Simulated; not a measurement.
# Counting the atoms in a cell of Pb

Pb in the orthorhombic space group Cmcm, a = 3.456 Å, b = 5.983 Å and c = 5.783 Å. Cell and atoms were relaxed with PBEsol.

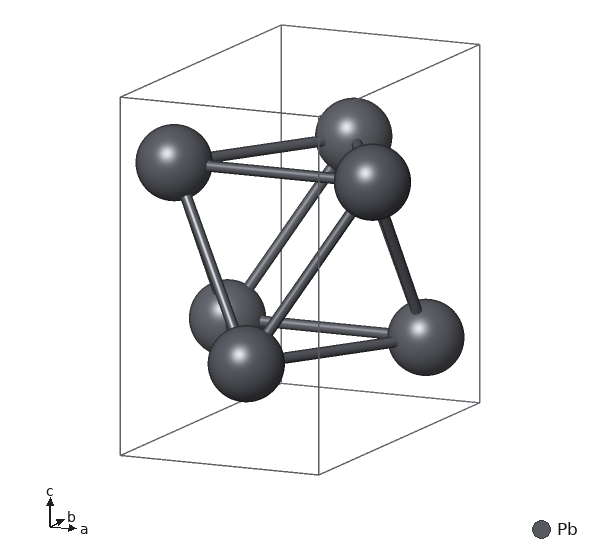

The picture shows more atoms than one cell owns: a corner is shared by eight cells, an edge by four and a face by two. That gives:

| element | place | drawn | share of each | atoms |
| --- | --- | --- | --- | --- |
| Pb | on a face | 4 | 1/2 | 2 |
| Pb | inside | 2 | 1 | 2 |

So the cell holds 4 Pb.

Its volume is 119.57 Å³ and the atoms in it weigh 828.80 u, so the density is 828.80 × 1.6605 / 119.57 = 11.51 g/cm³.

This is not the usual form of Pb, which has the space group Fm3̄m.

Run time: 11 s on 4 threads of Arm Neoverse V1, shared host (cell relaxation, PBEsol, Pb, 2 atoms, k-mesh 12×12×8, cutoff 420 eV).
